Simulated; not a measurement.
## Lattice dynamics of SnSe2 (P-3m1)

How does SnSe2 (P-3m1) vibrate, and is this structure a minimum?

Main program and level: unnamed code; DFT PBEsol, scalar-relativistic, plane waves, PAW.

**Measured values to reproduce.**

For SnSe2, CdI2-type layered (CVT-grown single crystal), “Temperature Dependent Excitonic Transition Energy and Enhanced Electron-Phonon Coupling in Layered Ternary SnS2-xSex Semiconductors with Fully Tunable Stoichiometry” (2021, pmc:8069899) gives, by HRTEM: lattice constant a 3.83 ± 0.02 Å [a from HRTEM images, limited precision; measurement temperature not stated]; lattice constant c 6.12 ± 0.02 Å [measurement temperature not stated].

For SnSe2, H1 hexagonal (CdI2-type, 1T) (commercial single crystal, neon medium, low pressure (value not stated), 300 K), “Unusual pressure-induced periodic lattice distortion in SnSe2” (2018, arxiv:1807.04993) gives, by Raman in diamond anvil cell, 488 nm excitation: Raman mode (Eg, approximate position in the low-pressure spectrum) about 120 cm⁻¹ [Rounded position in the low-pressure spectrum; exact pressure not stated, may not be …]; Raman mode (A1g, approximate position in the low-pressure spectrum) about 190 cm⁻¹ [Rounded position in the low-pressure spectrum; exact pressure not stated, may not be …].

Most raw output is cut from this account.

## 1. The structure

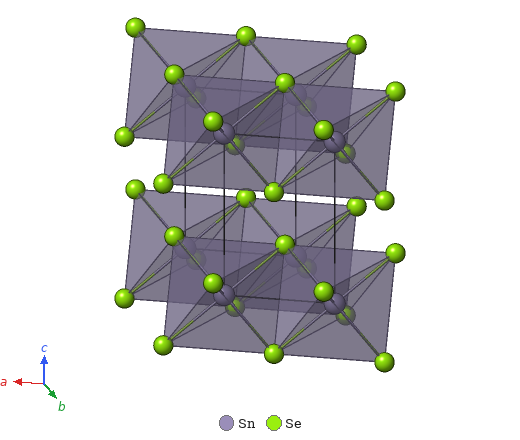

The starting structure, seen from a free direction (tin purple, selenium green). Some periodic images of atoms are drawn too.

## 2. Relaxation, k-mesh 9×9×4

Harmonic phonons are second derivatives at a point where the forces vanish, and they are wanted at zero stress, so atoms and cell are relaxed first.

input.yaml

```yaml
crystal:
  lattice:
    - [3.811, 0.0, 0.0]
    - [-1.9055, 3.3004228138, 0.0]
    - [0.0, 0.0, 6.136]
  atoms:
    - { symbol: Sn, position: [0.0, 0.0, 0.0] }
    - { symbol: Se, position: [0.3333333333, 0.6666666667, 0.249] }
    - { symbol: Se, position: [0.6666666667, 0.3333333333, 0.751] }
kpoints:
  mp_grid: { grid: [9, 9, 4] }
hamiltonian:
  xc: pbesol
scf:
  occupations: { method: gaussian, width: 0.02 }
output:
  forces: true
  stress: true
  eigenvalues: true
  write_density: true
  write_potential: true
  elf: true
  volumetric_format: npy
relax:
  adjacent_minimum: "off"
  f_tol: 0.005
  max_steps: 80
  cell: { stress_tol: 0.05 }
```

The run is started by

```
$ dft run input.yaml --threads 4 --pin off --max-ram 14336MiB --backend cpu --events-out ev --progress --plain --runs-dir out
```

It took 8.5 s on 4 threads of Arm Neoverse V1, shared host; peak memory 0.45 GiB.

Step by step:

| step | energy less that of the first step (eV) | largest force component (eV/Å) | pressure (GPa) | volume (Å³) |
| --- | --- | --- | --- | --- |
| 1 | 0.0000 | 0.6035 | 2.50 | 77.18 |
| 2 | 0.1334 | 1.0822 | -2.98 | 76.25 |
| 3 | -0.0356 | 0.0796 | -0.33 | 77.46 |
| 4 | -0.0363 | 0.0002 | 0.00 | 77.57 |
| 5* | -0.0364 | 0.0001 | -0.01 | 77.57 |

Relaxation steps marked * repeat the geometry before them on a plane-wave basis chosen anew for their cell, so energy and pressure can jump there. Relaxation step 2 was tried and not accepted.

The run keeps the 12 symmetry operations that it works with, so distortions that break them were not tested.

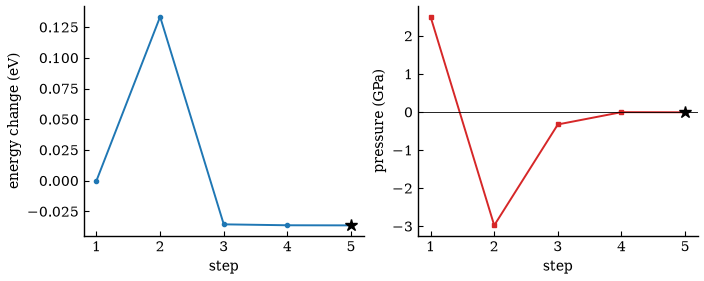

Energy and pressure along the relaxation. Stars mark steps on a basis chosen anew.

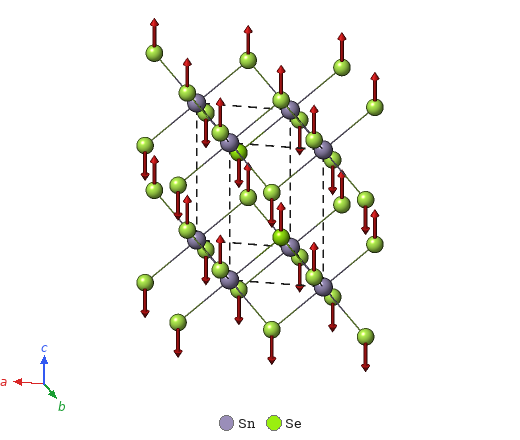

Displacements in the relaxation, exaggerated, measured against the changing cell; the longest in the cell stands for 0.06 Å. Some periodic images of atoms are drawn too.

| conventional cell, symmetrised | before | after | change |
| --- | --- | --- | --- |
| a (Å) | 3.811 | 3.819 | +0.2 % |
| b (Å) | 3.811 | 3.819 | +0.2 % |
| c (Å) | 6.136 | 6.141 | +0.1 % |
| volume (Å³/atom) | 25.73 | 25.86 | +0.5 % |

The atoms that moved most (Å, as changes of fractional coordinates times the final cell):

| atom | dx | dy | dz | length |
| --- | --- | --- | --- | --- |
| Se3 | 0.000 | 0.000 | -0.057 | 0.057 |
| Se2 | 0.000 | 0.000 | 0.057 | 0.057 |

Final coordinates:

```xyz
3
Lattice="3.8192 0.0000 0.0000 -1.9096 3.3075 0.0000 0.0000 0.0000 6.1409" Properties=species:S:1:pos:R:3 pbc="T T T"
Sn    0.0000    0.0000    0.0000
Se    0.0000    2.2050    1.5862
Se    1.9096    1.1025    4.5547
```

Numbers from this step:

```
pressure           : -0.007198 GPa
gap on the k-mesh  : 0.5986 eV
volume per atom    : 25.86 Å³
direct gap on mesh : 0.9729 eV
```

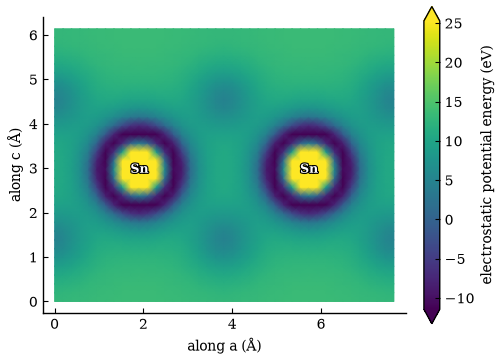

Electrostatic potential energy in the ac plane at fractional y = 0.000, with atoms of Sn within 0.2 Å of it. With pseudopotentials it is smooth inside the atoms' cores, unlike the true potential. The map starts off the cell's origin, so that atoms lie inside it.

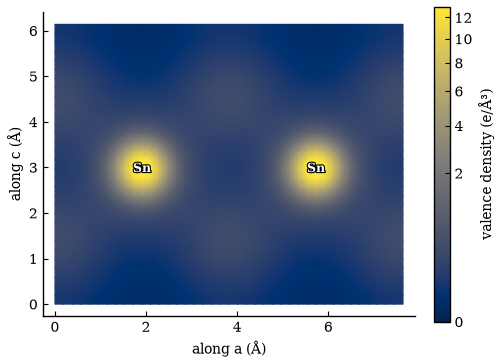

Valence density in the ac plane at fractional y = 0.000, with atoms of Sn within 0.2 Å of it. It is the smooth field of the valence electrons, not physical close to the nuclei. The map starts off the cell's origin, so that atoms lie inside it. The colour scale is stretched toward low values.

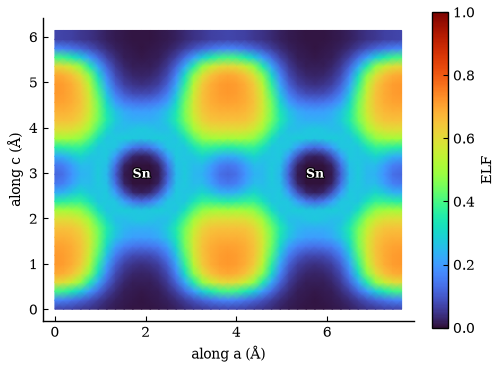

ELF in the ac plane at fractional y = 0.000, with atoms of Sn within 0.2 Å of it. It is the smooth field of the valence electrons, not physical close to the nuclei. The map starts off the cell's origin, so that atoms lie inside it.

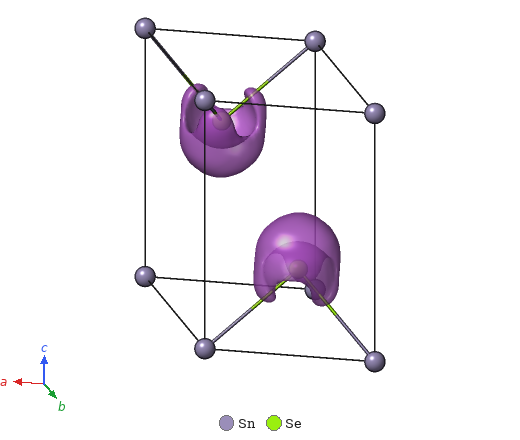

Surface of ELF = 0.78. Bonds to atoms that aren't drawn are left out.

In this step the volume went from 25.73 to 25.86 Å³/atom.

## 3. Bringing the structure to rest, k-mesh 12×12×6

The relaxation is repeated from its end, on the mesh and smearing that suit the cell and gap now reached.

input.yaml, the sections that differ from step 2:

```yaml
crystal:
  lattice:
    - [3.8191757802, 0.0, 0.0]
    - [-1.9095878901, 3.3075032472, 0.0]
    - [0.0, 0.0, 6.1409008998]
  atoms:
    - { symbol: Sn, position: [0.0, 0.0, 0.0] }
    - { symbol: Se, position: [0.3333333333, 0.6666666667, 0.2583078385] }
    - { symbol: Se, position: [0.6666666667, 0.3333333333, 0.7416921615] }
kpoints:
  mp_grid: { grid: [12, 12, 6] }
output:
  forces: true
  stress: true
  eigenvalues: true
# hamiltonian, scf, relax: as in step 2
```

It took 6.9 s on 4 threads; peak memory 0.51 GiB; 25 s of CPU time.

Little changed from the start: no atom moved by 0.005 Å and no cell edge by 0.1 %.

Numbers from this step:

* pressure: -0.005103 GPa
* gap on the k-mesh: 0.4767 eV
* direct gap on mesh: 0.9731 eV

In this step the volume went from 25.86 to 25.86 Å³/atom.

## 4. Relaxing to small forces for the phonons

Phonons need a cell at rest on their own settings, so the relaxation is repeated with tight tolerances on forces and stress on the k mesh and occupations of the first response run.

Changes to input.yaml since step 3:

```diff
@@ -14,3 +14,3 @@
 scf:
-  occupations: { method: gaussian, width: 0.02 }
+  occupations: { method: fixed }
 output:
@@ -21,4 +21,4 @@
   adjacent_minimum: "off"
-  f_tol: 0.005
-  max_steps: 80
-  cell: { stress_tol: 0.05 }
+  f_tol: 0.001
+  max_steps: 60
+  cell: { stress_tol: 0.01 }
```

Wall time 18 s (4 threads); peak memory 0.51 GiB; 68 s of CPU time.

Step by step:

| step | energy less that of the first step (eV) | largest force component (eV/Å) | pressure (GPa) | volume (Å³) |
| --- | --- | --- | --- | --- |
| 1 | 0.0000 | 0.0020 | -0.01 | 77.57 |
| 2 | 0.0000 | 0.0022 | 0.02 | 77.62 |
| 3 | 0.0000 | 0.0044 | 0.00 | 77.69 |
| 4 | 0.0000 | 0.0015 | -0.01 | 77.75 |
| 5 | 0.0000 | 0.0002 | 0.00 | 77.72 |
| 6* | 0.0000 | 0.0002 | 0.00 | 77.72 |

Relaxation steps marked * repeat the geometry before them on a plane-wave basis chosen anew for their cell, so energy and pressure can jump there.

The run keeps the 12 symmetry operations that it works with, so distortions that break them were not tested.

| conventional cell, symmetrised | before | after | change |
| --- | --- | --- | --- |
| a (Å) | 3.819 | 3.818 | -0.0 % |
| b (Å) | 3.819 | 3.818 | -0.0 % |
| c (Å) | 6.141 | 6.157 | +0.3 % |
| volume (Å³/atom) | 25.86 | 25.91 | +0.2 % |

Final coordinates:

```
Sn Se
1.0
     3.81777    0.00000    0.00000
    -1.90889    3.30629    0.00000
     0.00000    0.00000    6.15715
Sn Se
1 2
Direct
  0.00000 0.00000 0.00000
  0.33333 0.66667 0.25769
  0.66667 0.33333 0.74231
```

Numbers from this step:

* pressure: 5.23e-4 GPa
* gap on the k-mesh: 0.4954 eV
* volume per atom: 25.91 Å³
* direct gap on mesh: 0.9977 eV

The largest force component left is 0.22 meV/Å and the pressure is 0.001 GPa, within the tolerances set. The cell now holds 25.91 Å³/atom.

## 5. Modes at Γ

The zone centre is the only wavevector solved here; it holds the modes that light can see, as far as symmetry allows. No field response is asked.

input.yaml, the sections that differ from step 4:

```yaml
crystal:
  lattice:
    - [3.8177723312, 0.0, 0.0]
    - [-1.9088861656, 3.3062878247, 0.0]
    - [0.0, 0.0, 6.157147719]
  atoms:
    - { symbol: Sn, position: [0.0, 0.0, 0.0] }
    - { symbol: Se, position: [0.3333333333, 0.6666666667, 0.2576854364] }
    - { symbol: Se, position: [0.6666666667, 0.3333333333, 0.7423145636] }
output:
  eigenvalues: true
phonons:
  method: dfpt
# kpoints, hamiltonian, scf: as in step 4
# relax: removed
```

Run time: 64 s. Hardware: 4 threads; peak memory 1.8 GiB; 4 min of CPU time.

This step gave:

| Property | Result |
| --- | --- |
| sum-rule residual before enforcement | 1.68e-4 eV/Å² |
| point group | -3m |
| highest optical mode at the zone centre (no LO-TO term) | 243.9 cm⁻¹ |
| lowest optical zone-centre mode | 118.6 cm⁻¹ |

Without the LO-TO term. Patterns of degenerate modes are one choice out of their space. The modes at Γ (shares of kinetic energy by element, %):

| mode | frequency (cm⁻¹) | symmetry | Sn % | Se % |
| --- | --- | --- | --- | --- |
| 1 | 0.0 | acoustic | 43 | 57 |
| 2 | 0.0 | acoustic | 43 | 57 |
| 3 | 0.0 | acoustic | 43 | 57 |
| 4 | 118.6 | Eg | 0 | 100 |
| 5 | 118.6 | Eg | 0 | 100 |
| 6 | 144.1 | Eu | 57 | 43 |
| 7 | 144.1 | Eu | 57 | 43 |
| 8 | 179.9 | A1g | 0 | 100 |
| 9 | 243.9 | A2u | 57 | 43 |

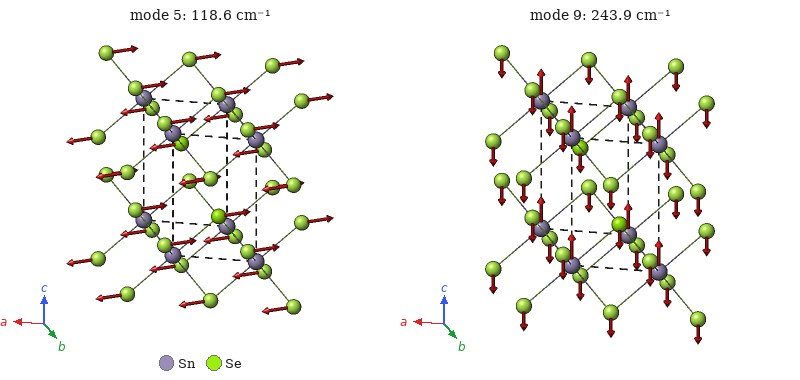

Displacement patterns of modes 5 and 9 at Γ; arrows are exaggerated. Some periodic images of atoms are drawn too.

Before it was imposed, the acoustic sum rule was missed by 1.7e-4 eV/Å². Small misses are needed for a sound result but don't prove that mesh and cutoff are converged. The lowest optical mode is real, 119 cm⁻¹.

## 6. What came out

```json
{
  "space group after relaxation (within 0.01 Å)": "P-3m1",
  "volume per atom": "25.9 Å³",
  "gap on the k-mesh": "0.495 eV",
  "highest optical mode at the zone centre (no LO-TO term)": "244 cm⁻¹",
  "lowest optical zone-centre mode": "119 cm⁻¹",
  "imaginary modes at Γ (the only wavevector solved)": "none"
}
```

The structure is stable against zone-centre distortions, since no mode there is imaginary; other wavevectors were not solved, so zone-boundary instabilities are untested. Without the field, the optical modes at Γ span 119 to 244 cm⁻¹. No dispersion was computed. Spin-orbit coupling is left out, which can matter for the heavy elements here. These are harmonic frequencies at zero temperature: anharmonic shifts, linewidths and thermal expansion are left out.

Computed beside measured:

| quantity | measured | PBEsol, PAW |
| --- | --- | --- |
| lattice constant a (Å) | 3.83 | 3.818 (-0.3 %) |
| lattice constant c (Å) | 6.12 | 6.157 (+0.6 %) |
| Raman mode, Eg, approximate position in … (cm⁻¹) | 120 | 119 (-1.2 %) |
| Raman mode, A1g, approximate position … (cm⁻¹) | 190 | 180 (-5.3 %) |

Measured values from pmc:8069899 (2021) and arxiv:1807.04993 (2018).

Verdict: The lattice constant a is off by -0.3 %: good agreement. The lattice constant c is off by +0.6 %: good agreement. The Raman mode is off by -1.2 %: good agreement. The Raman mode is off by -5.3 %: fair agreement. The grades are ours: good and fair within 0.7 and 1.5 % for the lattice constant a, 0.8 and 2 % for the lattice constant c and 3 and 7 % for the Raman mode. Zero-point motion and thermal expansion (measured at up to 300 K) are not in the computed lattice constants and Raman mode.

[Logs are printed without paths, hosts, clocks, repeated set-up lines and the standing remarks that a program may print on its own settings, such as how far it seeks lower states.]

[Hosts, paths, dates, database ids (printed as entryN), source tags and the programs' standing remarks are cut or masked in the printed files.]
